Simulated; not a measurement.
# C_Si (−2) in a 54-atom cell of SiC (F-43m), part 2 of 2

Aim: the structure, spin and electronic states of C_Si in SiC (F-43m) with charge −2. The model is a cell of 54 host atoms with 1 Si taken out and 1 C put in.

Plane-wave PAW DFT, r2SCAN; relaxation and single points of a defect supercell at fixed charge in a uniform background.

So far: Starting point; Relaxation, r2SCAN.

## Step 2: Relaxation, r2SCAN (continued)

Level of this step: plane-wave PAW DFT, r2SCAN; relaxation of all atoms of a defect supercell at fixed charge in a uniform background; PAW set soft_1.

The steps of the relaxation:

```csv
step,energy less that of the first step (eV),largest force component (eV/Å)
1,0.0000,2.0759
2,-1.7613,1.2364
3,-2.4746,0.0874
4,-2.4788,0.0365
5,-2.4793,0.0332
6,-2.4790,0.0434
7,-2.4797,0.0022
8,-2.4797,0.0022
```

Relaxation step 6 was tried and not accepted.

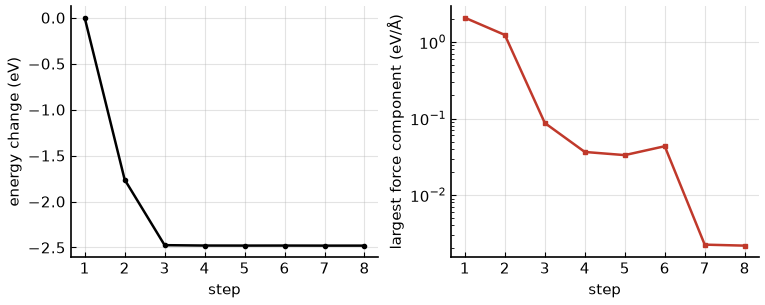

Energy and largest force along the relaxation.

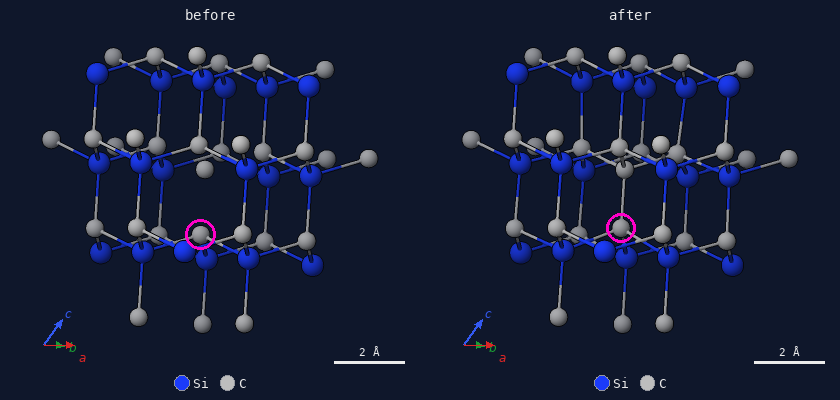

Before and after: the atoms that start within 5 Å of the centre. C34, which moves most, is ringed if it is among them.

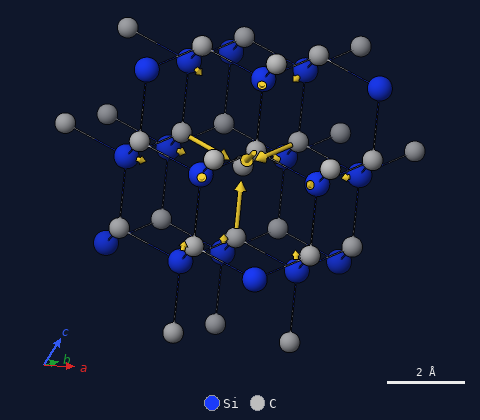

Displacements in the relaxation from the typed sites near the centre, exaggerated, the mean shift taken out; the longest in the cell stands for 0.19 Å.

The atoms that moved most (Å, from the sites as typed, ahead of the random displacement, the mean shift of all atoms taken out):

```csv
atom,dx,dy,dz,length
C34,0.107,0.110,-0.111,0.189
C18,-0.111,0.107,0.110,0.189
C30,0.110,-0.111,0.107,0.189
C36,-0.108,-0.108,-0.108,0.186
Si33,0.030,0.024,-0.016,0.042
Si17,-0.016,0.030,0.024,0.042
Si29,0.024,-0.016,0.030,0.041
Si51,0.029,0.016,-0.023,0.040
```

The largest force component ends at 0.0022 eV/Å, within the tolerance of 0.02 eV/Å. The energy fell by 2.48 eV, counted from the randomly displaced start.

Neighbours of C35 at the end:

```csv
atom,distance (Å)
C34,1.695
C30,1.695
C18,1.695
C36,1.707
Si33,3.037
Si29,3.037
Si17,3.037
Si47,3.043
Si21,3.043
Si13,3.043
Si51,3.044
Si25,3.044
Si5,3.044
Si53,3.051
Si23,3.052
Si31,3.052
```

Among the atoms that came to bonding distance: C18–C35 1.70 Å (from 1.89); C30–C35 1.70 Å (from 1.89); C34–C35 1.70 Å (from 1.89).

## Step 3: Levels and charges at this geometry

This run also reports how far each state near the gap is spread, and the spin density at the nuclei.

qm2_M2.point/input.yaml

```yaml
crystal:
  checkpoint: "../qm2_M2.relax.run"
  host: checkpoint
total_charge: -2
basis:
  ecutwfc: 500
  xc_grid: 2
hamiltonian:
  xc: r2scan
  pseudopotentials: { kind: paw, paw: { folder: soft_1 } }
kpoints:
  mp_grid: { grid: [2, 2, 2], shift: [0.5, 0.5, 0.5] }
magnetization:
  spin_polarized: true
  initial_magnetization: 2
  spin_locking: { lock_magnetization: hard }
scf:
  occupations: { method: fixed }
  max_iter: 80
output:
  forces: true
  eigenvalues: true
  charged_corrections:
    epsilon: 7.06
    static_epsilon: 10.43
    defect_position: [0.333333, 0.666667, 0.666667]
  eigenstates: { localisation: true }
  populations: true
  efg: {}
  band_densities: [{ bands: [v1, v1] }, { bands: [c1, c1] }]
  write_density: true
  write_potential: true
  volumetric_format: npy
checkpoint:
  read: "../qm2_M2.relax.run"
  write: "../qm2_M2.point.run"
  compress: false
  write_wavefunctions: false
  write_every: 100000
```

The run is started by

```bash
dft run input.yaml --threads 4 --pin off --max-ram 7536MiB --backend cpu --events-out ev --progress --plain --runs-dir out
```

Numbers of over 12 decimals in the logs are rounded to 6 here.

The program printed:

```text
[...]
Warning: at least one further symmetry operation maps every atom of the structure, as the run holds it, onto an atom to within 3.57e-5 (fractional), and is not used: no operation is sought that the atoms, as the run holds them, miss by more than 2.00e-5, [...]
[...]
crystal.checkpoint: the structure is that of <dir>, a `relax` run, at its step 8: its result, under r2scan at a charge of -2 e; 54 atoms read, 0 with a starting moment; crystal.structure_sha256 for this input is
[...]
Crystal: 54 atoms, lattice volume = 558.142 Å³
Basis set: ecut = 500 eV, 14163 PW (Γ), exchange–correlation on 144×144×144 points (8 copies of the dense FFT grid, shifted against one another)
Bands: 164, of which v1, the nominal top of the filled ones, is band 109 counted from 1 (108 counted from 0)
Symmetry: 1 space group operations
[...]
k-points: 4 of 8 (time reversal used)
[...]
Stability of the state it starts from, as read at its close in the collinear treatment: not read, because the mixer in use, unlike msr1, does not test its closes by its own steps (another_mixer); its run was given moments
Starting moments: Σ|m| = 2 μB on 54 of 54 sites; this step starts from the density that it was given
[...]
SCF iter   1: F=—  HF=-23650.497242 eV  |F-HF|=—  |Δ(HF+E_count)|=         —  Δρ=7.91e-7 (↑7.43e-7 ↓7.91e-7)  dr2=1.27e-8  dr2_τ=3.14e-11  dr2_m=2.22e-11  M=2.000 μB ∫|m|=2.032 μB  β_m=1.20  ethr=1.84e-11  ⟨swp⟩=3.1  Hψ=3072  notcnv=0
[...]
SCF iter   2: F=-23650.497242 eV  HF=-23650.497242 eV  |F-HF|=8.84e-10  |Δ(HF+E_count)|=   1.12e-9  Δρ=5.96e-7 (↑5.82e-7 ↓5.96e-7)  dr2=7.17e-9  dr2_τ=1.69e-11  dr2_m=2.73e-12  M=2.000 μB ∫|m|=2.032 μB  ethr=5.84e-12  ⟨swp⟩=6.5  Hψ=5738  notcnv=0
SCF 1 converged in 2 iterations: F = -23650.497242 eV  dr2 = 7.17e-9
[...]
this state was not tested for a lower state beside it, because the mixer in use, unlike msr1, does not test its closes by its own steps (another_mixer; see scf.mixing.algorithm and scf.lower_state_search)
SCF converged after 2 iterations
Magnetization: 2.0000 μB (110.0000 up, 108.0000 down)
Absolute magnetization: 2.0359 μB (∫|ρ↑−ρ↓|, with the PAW one-centre terms)
[...]
Per-site moments (μB) at R_I (Å): [(0.00800167, 0.777535), (0.00573143, 0.777723), (0.00847022, 0.777723), [... 51 left out ...]
Free energy (F): -23650.497242 eV
[...]
Internal energy: -23650.497242 eV  (E = F + TS)
E sigma→0 (E₀):  -23650.497242 eV
Fermi energy:    11.962298 (↑ 12.432077, ↓ 9.160022) eV
[...]
--- Forces (eV/Å), atoms counted from 1 ---
  atom   1  Si    -0.00007484    -0.00017130    -0.00036544
  atom   2  C     -0.00021072    -0.00001198     0.00012582
  [... 15 atoms left out ...]
  atom  18  C     -0.00011145    -0.00006204    -0.00058905
  [... 6 atoms left out ...]
  atom  25  Si     0.00052229    -0.00022128     0.00019832
  [... 3 atoms left out ...]
  atom  29  Si     0.00008376    -0.00045801    -0.00026796
  atom  30  C     -0.00020060    -0.00005996     0.00109935
  [... 2 atoms left out ...]
  atom  33  Si     0.00003348     0.00004822    -0.00040306
  atom  34  C     -0.00085468     0.00051068     0.00044070
  atom  35  C      0.00214202    -0.00057187    -0.00151314
  atom  36  C     -0.00123756     0.00012695     0.00008155
  [... 10 atoms left out ...]
  atom  47  Si    -0.00026584     0.00068672     0.00020896
  [... 3 atoms left out ...]
  atom  51  Si    -0.00004535    -0.00025006     0.00022989
  [... 3 atoms left out ...]
  max |Σ_I F_I| component: 2.18e-3 eV/Å
--- PAW observables at the nuclei: V_zz in 10²¹ V/m², potentials from the cell's mean, atoms counted from 1 ---
  [... 34 lines on atoms farther from the defect left out ...]
  atom  18  C  V_zz =    +2.249149   η = 0.0246   by run symmetry: allowed
            electrostatic potential = -417.450716 V   contact ρ = 865.763970 e/Å³   contact ρ_s (e/Å³): all electrons +0.331368, valence +0.313412
  [... 12 lines on atoms farther from the defect left out ...]
  atom  25  Si V_zz =    +0.705495   η = 0.6670   by run symmetry: allowed
[...]
atom  29  Si V_zz =    +0.654696   η = 0.8415   by run symmetry: allowed
[...]
atom  30  C  V_zz =    +2.249101   η = 0.0246   by run symmetry: allowed
[...]
atom  33  Si V_zz =    +0.654752   η = 0.8433   by run symmetry: allowed
[...]
atom  34  C  V_zz =    +2.248543   η = 0.0245   by run symmetry: allowed
[...]
atom  35  C  V_zz =    +0.102454   η = 0.0125   by run symmetry: allowed
[...]
atom  36  C  V_zz =    +2.346441   η = 0.0001   by run symmetry: allowed
[...]
atom  47  Si V_zz =    +0.715304   η = 0.6618   by run symmetry: allowed
[...]
atom  51  Si V_zz =    +0.705956   η = 0.6685   by run symmetry: allowed
[...]
--- Charged-cell corrections in eV (Makov–Payne, q = -2.000 e, ε = 7.060 of the electrons, 10.430 with the ions) ---
[...]
E_corr1          = +1.430985  (monopole, q²α_M/2εL)
  F Makov-Payne    = n/a  (the rows are of the electrons' constant alone; dft place-levels tells what screens the charge)
[...]
--- Band table (eV; the first three rows and the last of 8) ---
[...]
[... further k-points left out ...]
--- Löwdin populations: 54 sites ---
  site symbol       q [e]    m [muB]
     0     Si      2.9852     0.0425
     1      C      4.9934     0.0153
  [... 15 atoms left out ...]
    17      C      4.7179     0.0182
  [... 6 atoms left out ...]
    24     Si      3.0165     0.0496
  [... 3 atoms left out ...]
    28     Si      3.0179     0.0524
    29      C      4.7179     0.0182
  [... 2 atoms left out ...]
    32     Si      3.0179     0.0524
    33      C      4.7178     0.0182
    34      C      3.9269     0.0678
    35      C      4.7211     0.0187
  [... 10 atoms left out ...]
    46     Si      3.0181     0.0498
  [... 3 atoms left out ...]
    50     Si      3.0165     0.0496
  [... 3 atoms left out ...]
  spilling = 0.011092 (of n_electrons = 218.000000)
--- Band densities, each state counted as filled ---
  window                                       electrons  max residual (eV)  cut levels
  bands: [v1, v1]                    1.000000 + 1.000000             2.5e-5           0
  bands: [c1, c1]                    1.000000 + 1.000000             1.5e-5           0
```

Run time: 62 s. Hardware: 4 threads of Intel Xeon Platinum 8259CL at 2.50GHz (Skylake/Cascade Lake), shared host; peak memory 2.8 GiB.

States next to the filling edge at the first k-point, on the run's own zero (eigenstates.tsv). The participation number counts the atoms that a state is spread over, of 54; bands count from 0.

| spin | band | energy (eV) | occupation | participation | largest share on | share |
| --- | --- | --- | --- | --- | --- | --- |
| down | 102 | 8.407 | 1.00 | 37.1 | C18 | 0.04 |
| down | 103 | 8.516 | 1.00 | 39.9 | C18 | 0.04 |
| down | 104 | 8.616 | 1.00 | 40.6 | C36 | 0.05 |
| down | 105 | 8.617 | 1.00 | 40.6 | C36 | 0.05 |
| down | 106 | 9.160 | 1.00 | 40.3 | C36 | 0.04 |
| down | 107 | 9.160 | 1.00 | 40.3 | C36 | 0.04 |
| down | 108 | 12.064 | 0.00 | 49.0 | C35 | 0.03 |
| down | 109 | 12.127 | 0.00 | 49.8 | Si13 | 0.03 |
| down | 110 | 12.133 | 0.00 | 49.9 | Si51 | 0.03 |
| down | 111 | 12.373 | 0.00 | 36.4 | C35 | 0.08 |
| down | 112 | 12.883 | 0.00 | 50.7 | Si13 | 0.03 |
| up | 104 | 8.592 | 1.00 | 40.6 | C36 | 0.05 |
| up | 105 | 8.593 | 1.00 | 40.6 | C36 | 0.05 |
| up | 106 | 9.135 | 1.00 | 40.4 | C36 | 0.04 |
| up | 107 | 9.135 | 1.00 | 40.4 | C36 | 0.04 |
| up | 108 | 11.847 | 1.00 | 49.7 | Si9 | 0.03 |
| up | 109 | 11.911 | 1.00 | 49.8 | Si13 | 0.03 |
| up | 110 | 11.978 | 0.00 | 49.9 | Si5 | 0.03 |
| up | 111 | 12.193 | 0.00 | 35.7 | C35 | 0.08 |
| up | 112 | 12.702 | 0.00 | 50.3 | Si13 | 0.03 |
| up | 113 | 12.757 | 0.00 | 51.2 | Si5 | 0.03 |
| up | 114 | 12.936 | 0.00 | 37.5 | Si17 | 0.05 |

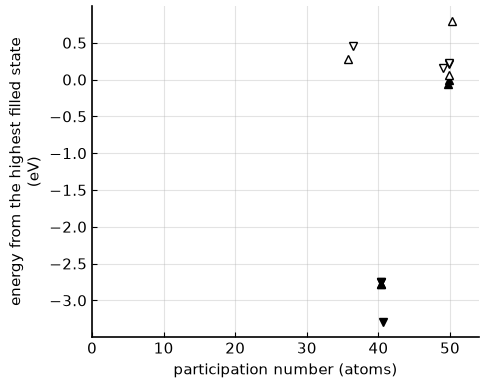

States next to the filling edge at the first k-point: energy against spread. Filled marks are occupied, open marks empty; triangles up and down are the spins.

Under r2SCAN at the first k-point of a 2×2×2 shifted mesh, the highest filled state is spin up, spread over 50 of 54 atoms, and the lowest empty one, 0.07 eV above it, is spin up, spread over 50 of 54 atoms.

Valence electrons by atom (Löwdin), nearest atoms first, with the excess over far atoms of the same element, which can also hold differences between inequivalent host sites (the log counts sites from 0):

```csv
atom,distance from the centre (Å),electrons,excess
C35,0.01,3.927,-1.060
C30,1.69,4.718,-0.269
C34,1.70,4.718,-0.269
C18,1.70,4.718,-0.269
C36,1.70,4.721,-0.266
Si29,3.04,3.018,0.029
Si47,3.04,3.018,0.029
Si25,3.04,3.016,0.028
```

The largest moments in the atoms' spheres: C35 0.04, C10 0.01, Si29 0.01, Si33 0.01, Si17 0.01, Si23 0.01 μB.

Isotropic hyperfine couplings from the contact spin densities (Fermi contact term with core polarisation, no dipolar part), the largest:

```
atom  isotope  distance from the centre (Å)  contact spin density (e/Å³)  A (MHz)
 C35      13C                          0.01                        0.876     73.0
 C36      13C                          1.70                        0.465     38.7
 C10      13C                          5.66                        0.443     36.9
 C18      13C                          1.70                        0.331     27.6
 C30      13C                          1.69                        0.331     27.6
 C34      13C                          1.70                        0.331     27.6
 C38      13C                          5.66                        0.260     21.7
 C22      13C                          3.62                        0.247     20.5
 C48      13C                          3.61                        0.247     20.5
 C14      13C                          3.62                        0.247     20.5
```

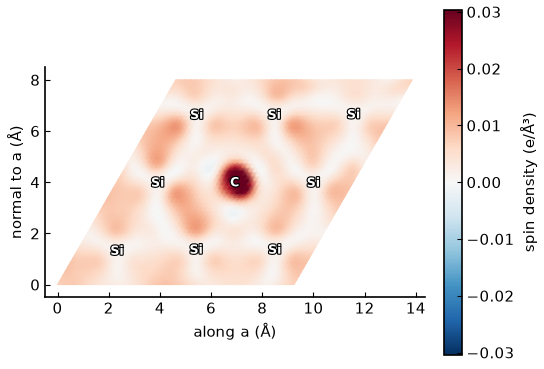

Spin density in the ac plane at fractional y = 0.667, through the centre, with atoms of Si and C within 0.45 Å of it.

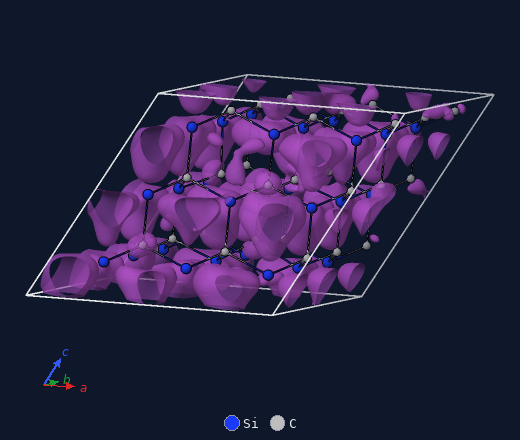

Surface of spin density = 0.0064 e/Å³, which holds about 50 % of the integral of its size.

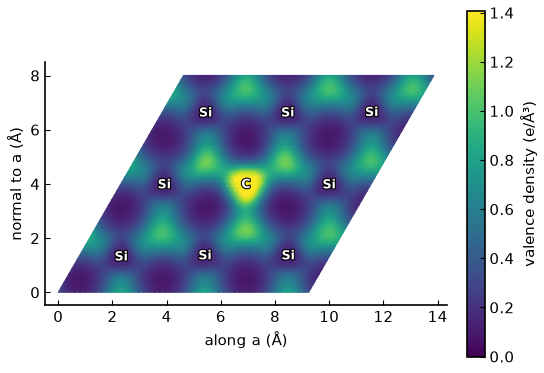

Valence density in the ac plane at fractional y = 0.667, through the centre, with atoms of Si and C within 0.45 Å of it. It is the smooth field of the valence electrons, not physical close to the nuclei.

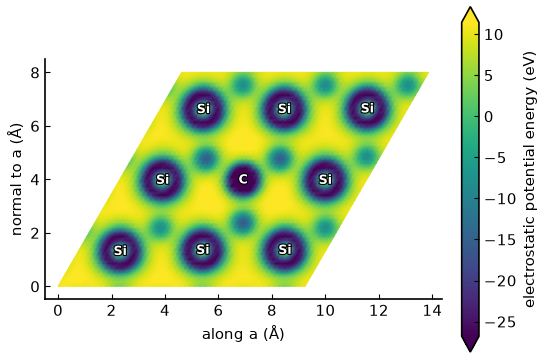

Electrostatic potential energy in the ac plane at fractional y = 0.667, through the centre, with atoms of Si and C within 0.45 Å of it. With pseudopotentials it is smooth inside the atoms' cores, unlike the true potential.

From the caveats of place-levels on the r2SCAN run of this state at a 2×2×2 shifted mesh, each cut to its opening words:

- charge −2 (2 μB): it parts from the run at its places by a charge that spreads by about 3 Å along one vector (1.3 Å or more is wide), by its potential at epsilon 7.06, taken for [...]
- charge −2 (2 μB): its alignment with the host at atomic sites is doubtful: the mean over the far sites moves by -0.2194 eV from their farther parts to their nearer, more than [...]
- charge −2 (2 μB): its moments are held at its close (magnetization.spin_locking), by a field of 0.470 eV a Bohr magneton, and its energy and levels are of the state that this [...]
- charge −2 (2 μB): filled levels lie above empty ones at the fixed electron count
- charge −2 (2 μB): flagged: stability check not made

## Step 4: Results

| Item | Value |
| --- | --- |
| charge | −2 |
| total moment | 2.00 μB, locked in the input |
| energy over the lowest state of this charge, uncorrected | 0.78 eV |
| energy gained in the first finished relaxation of this state as set up | 2.48 eV, from the randomly displaced start |
| largest displacement from the ideal sites | 0.19 Å |
| neighbours of C35 | C 1.70, C 1.70, C 1.70, C 1.71, Si 3.04, Si 3.04, Si 3.04, Si 3.04, Si 3.04, Si 3.04, Si 3.04, Si 3.04, Si 3.04, Si 3.05 Å |
| move of C35 off its site | 0.01 Å |
| highest filled state at the first k-point | spin up, spread over 50 of 54 atoms |
| lowest empty state at the first k-point | 0.07 eV above it, spin up, spread over 50 of 54 atoms |

At charge −2 the cell relaxes by 2.48 eV from its start (a figure that depends in part on that start) in its first finished relaxation; after the last one (r2SCAN) atoms stand up to 0.19 Å from the ideal sites; at the first k-point the highest filled state is spread over 50 of 54 atoms and the lowest empty one lies 0.07 eV above it. place-levels (r2SCAN) holds charge −2 at 0 μB (lowest) and 2 μB (0.78 eV over the lowest), and puts (−1/−2) at 1.74 eV (with band filling) (no change of the lowest state) above the valence top, with a gap of 1.71 eV. Another run of this charge, with another spin or start, lies 0.78 eV lower under r2SCAN at a 2×2×2 shifted mesh, so this is not the ground state. The energy fell by 2.480 eV from the randomly displaced start; against the sites as typed, C34 ends farthest off, by 0.19 Å, once the mean shift is taken out. Under r2SCAN the spin or a carrier reads as spread out; as far as it is, those hyperfine couplings shrink as the cell grows and aren't those of a centre alone. Keep in mind: r2SCAN makes the gap too small and tends to spread out bound carriers.

[Logs are printed without paths, hosts, clocks, repeated set-up lines and the standing remarks that a program may print on its own settings, such as how far it seeks lower states.]

[Hosts, paths, dates, database ids (printed as entryN), source tags and the programs' standing remarks are cut or masked in the printed files.]

[A defect's name tells the site on which it was built; relaxed atoms can leave that site.]

[For some hosts the program warned that the k-mesh of the response run may be too coarse for force constants and the static dielectric constant; such warnings are not shown here.]
